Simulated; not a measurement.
Geometry relaxation of HF

The run: geometry relaxation of HF. Method and program: RKS PBE0-D4/def2-TZVP.

Figures and captions count atoms from 1; the log counts them from 0 in places.

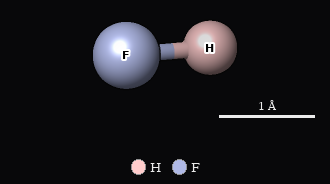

*The starting structure (ball-and-stick view, seen at an oblique angle).*

Input
```yaml
crystal:
  periodic: [false, false, false]
  atoms:
    - {symbol: H, position_ang: [0.327712, 0.960325, 1.428887]}
    - {symbol: F, position_ang: [0.935262, 1.679483, 1.553904]}
basis:
  gaussian: {orbitals: def2-TZVP}
hamiltonian: {xc: pbe0, dispersion: d4}
relax: {f_tol: 0.005, max_steps: 200}
```

Hardware: 4 threads of Arm Neoverse V1, 23 GiB of memory available, shared host.

Launch command:
```bash
dft run in.yaml --threads 4 --pin off --events-out ev --progress --plain --max-ram 9574MiB
```

The program's output
```
Functional definition: PBE0
  name "PBE0"
  cite "Adamo & Barone, J. Chem. Phys. 110, 6158 (1999) doi:10.1063/1.478522"
  cite "Perdew, Burke & Ernzerhof, Phys. Rev. Lett. 77, 3865 (1996) doi:10.1103/PhysRevLett.77.3865"
  parent pbe
  parameter a = 0.25
  parameter kappa = 0.804
  parameter beta = 0.06672455060314922
  exchange = (1 - a)*pbe_x(kappa = kappa, mu = beta*pi^2/3) + a*exact_x
  correlation = pbe_c(beta = beta)
200 factors; their error is unknown
mean field evaluation 1: about -2730.3913 eV, gradient 3.1e1 eV
mean field evaluation 2: about -2729.0139 eV, gradient 4.6e1 eV
mean field evaluation 4: about -2731.7642 eV, gradient 1.4e-1 eV
mean field evaluation 8: about -2731.7768 eV, gradient 1.1e-2 eV
mean field -2731.77683012 eV, -100.3909468420 hartree, gradient 6.8e-6 eV, S^2 0.000000; 0 other end points of the search recorded, 0 dependent functions left out
the calculation of the forces begins
reference -2731.77683897 eV, -100.3909471674 hartree; 5, 5 occupied and 32, 32 virtual orbitals, 200 factors
relax step   1: F+E_penalty+E_count = -2731.77835311 eV  Δ(F+E_penalty+E_count) = +0.000e0 eV  max|allowed force component| = 1.226e0 eV/Å  Δτ_max = 0.0000 Å  (21 SCF iters, accepted)
these checks for a lower state are left out or cut short: starts, cluster_reference, orbital_swaps, neighbouring_geometries, increment
200 factors; their error is unknown
mean field evaluation 16: about -2731.7877 eV, gradient 5.9e-3 eV
mean field -2731.80042713 eV, -100.3918140162 hartree, gradient 2.5e-5 eV, S^2 0.000000; 0 other end points of the search recorded, 0 dependent functions left out
the calculation of the forces begins
reference -2731.80043566 eV, -100.3918143298 hartree; 5, 5 occupied and 32, 32 virtual orbitals, 200 factors
relax step   2: F+E_penalty+E_count = -2731.80194256 eV  Δ(F+E_penalty+E_count) = -2.359e-2 eV  max|allowed force component| = 2.928e-1 eV/Å  Δτ_max = 0.0116 Å  (24 SCF iters, accepted)
these checks for a lower state are left out or cut short: starts, cluster_reference, orbital_swaps, neighbouring_geometries, increment
200 factors; their error is unknown
mean field -2731.80169193 eV, -100.3918604968 hartree, gradient 2.5e-5 eV, S^2 0.000000; 0 other end points of the search recorded, 0 dependent functions left out
the calculation of the forces begins
reference -2731.80170036 eV, -100.3918608066 hartree; 5, 5 occupied and 32, 32 virtual orbitals, 200 factors
relax step   3: F+E_penalty+E_count = -2731.80320506 eV  Δ(F+E_penalty+E_count) = -1.262e-3 eV  max|allowed force component| = 2.393e-2 eV/Å  Δτ_max = 0.0035 Å  (25 SCF iters, accepted)
these checks for a lower state are left out or cut short: starts, cluster_reference, orbital_swaps, neighbouring_geometries, increment
200 factors; their error is unknown
mean field evaluation 32: about -2731.7890 eV, gradient 2.5e-5 eV
mean field -2731.80169109 eV, -100.3918604659 hartree, gradient 2.5e-5 eV, S^2 0.000000; 0 other end points of the search recorded, 0 dependent functions left out
the calculation of the forces begins
reference -2731.80169954 eV, -100.3918607763 hartree; 5, 5 occupied and 32, 32 virtual orbitals, 200 factors
relax step   4: F+E_penalty+E_count = -2731.80320456 eV  Δ(F+E_penalty+E_count) = +4.952e-7 eV  max|allowed force component| = 2.458e-2 eV/Å  Δτ_max = 0.0005 Å  (25 SCF iters, rejected (line search))
these checks for a lower state are left out or cut short: starts, cluster_reference, orbital_swaps, neighbouring_geometries, increment
200 factors; their error is unknown
mean field -2731.80169997 eV, -100.3918607921 hartree, gradient 2.5e-5 eV, S^2 0.000000; 0 other end points of the search recorded, 0 dependent functions left out
the calculation of the forces begins
reference -2731.80170840 eV, -100.3918611022 hartree; 5, 5 occupied and 32, 32 virtual orbitals, 200 factors
relax step   5: F+E_penalty+E_count = -2731.80321326 eV  Δ(F+E_penalty+E_count) = -8.205e-6 eV  max|allowed force component| = 1.855e-6 eV/Å  Δτ_max = 0.0003 Å  (25 SCF iters, accepted)
200 factors; their error is unknown
mean field evaluation 64: about -2731.8017 eV, gradient 1.7e-4 eV
```

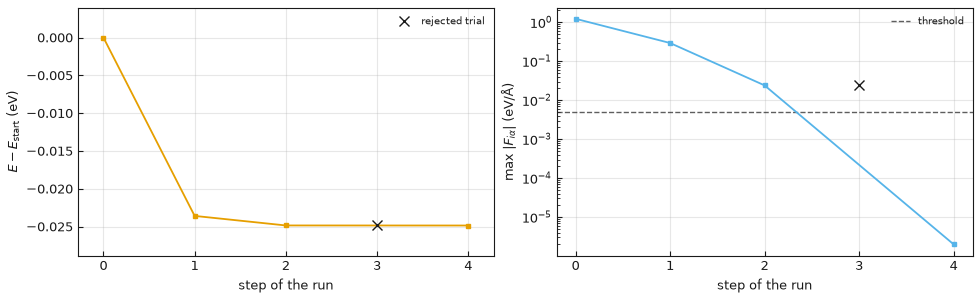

*Progress of the relaxation, step by step (the first geometry is step 0 here and step 1 in the log).*

The largest moves after the best rigid fit, 0.015 Å, are those of H1 and F2. By element the largest moves are F 0.015 Å, H 0.015 Å. Among the contacts that change: H1–F2 0.950 → 0.920 Å. After 4 geometry steps the energy has fallen by 0.025 eV. The largest force component goes from 1.2 to under 0.0001 eV/Å. The line search rejected the trial step at point 3 (counted from 0) and went back. (Atoms are counted from 1 in the order of the input.)

```
mean field -2731.80169997 eV, -100.3918607921 hartree, gradient 2.5e-5 eV, S^2 0.000000; 1 other end points of the search recorded, 0 dependent functions left out
the calculation of the forces begins
reference -2731.80170840 eV, -100.3918611022 hartree; 5, 5 occupied and 32, 32 virtual orbitals, 200 factors
Total energy: -2731.80322170 eV, -100.3919167147 hartree
Atom 0 at     0.337196     0.971551     1.430838 Å, force     0.000002     0.000002     0.000000 eV/Å
Atom 1 at     0.925778     1.668257     1.551953 Å, force    -0.000002    -0.000002    -0.000000 eV/Å
Dipole moment:    -0.256418    -0.303523    -0.052764 e Å
```

Trajectory as extended XYZ (Å, eV, eV/Å), 5 frames, from step=1 to step=5
```
2
Properties=species:S:1:pos:R:3:forces:R:3 step=1 energy=-2731.77835
H     0.3277    0.9603    1.4289    1.0353   1.2255   0.2130
F     0.9353    1.6795    1.5539   -1.0353  -1.2255  -0.2130
2
Properties=species:S:1:pos:R:3:forces:R:3 step=2 energy=-2731.80194
H     0.3351    0.9691    1.4304    0.2474   0.2928   0.0509
F     0.9279    1.6707    1.5524   -0.2474  -0.2928  -0.0509
2
Properties=species:S:1:pos:R:3:forces:R:3 step=3 energy=-2731.80321
H     0.3374    0.9717    1.4309   -0.0202  -0.0239  -0.0042
F     0.9256    1.6681    1.5519    0.0202   0.0239   0.0042
2
Properties=species:S:1:pos:R:3:forces:R:3 step=4 energy=-2731.80321 accepted=F
H     0.3370    0.9713    1.4308    0.0208   0.0246   0.0043
F     0.9260    1.6685    1.5520   -0.0208  -0.0246  -0.0043
2
Properties=species:S:1:pos:R:3:forces:R:3 step=5 energy=-2731.80321
H     0.3372    0.9716    1.4308    0.0000   0.0000   0.0000
F     0.9258    1.6683    1.5520    0.0000   0.0000   0.0000
```

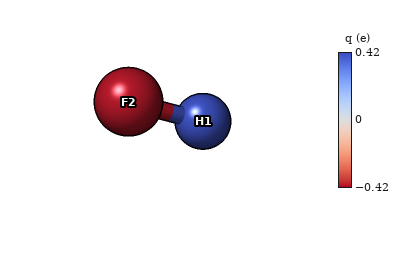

*Mulliken charges, as the colour of each atom (ball-and-stick view, seen at a tilt; atoms are numbered from 1 in the order of the input; Mulliken charges depend strongly on the basis).*

By element: H +0.40 and F −0.40 e.

Key numbers

| quantity | value |
| --- | --- |
| outcome | converged |
| total energy | −2731.8032 eV |
| mean-field energy | −2731.8017 eV |
| dispersion energy | −0.0015 eV |
| SCF solution under orbital rotations | stable |
| largest force (length of the vector) at the end | under 0.001 eV/Å |
| dipole moment | 1.93 D |
| wall time | 0.65 s (CPU time 1.6 s) |
| peak memory | 0.43 GiB |
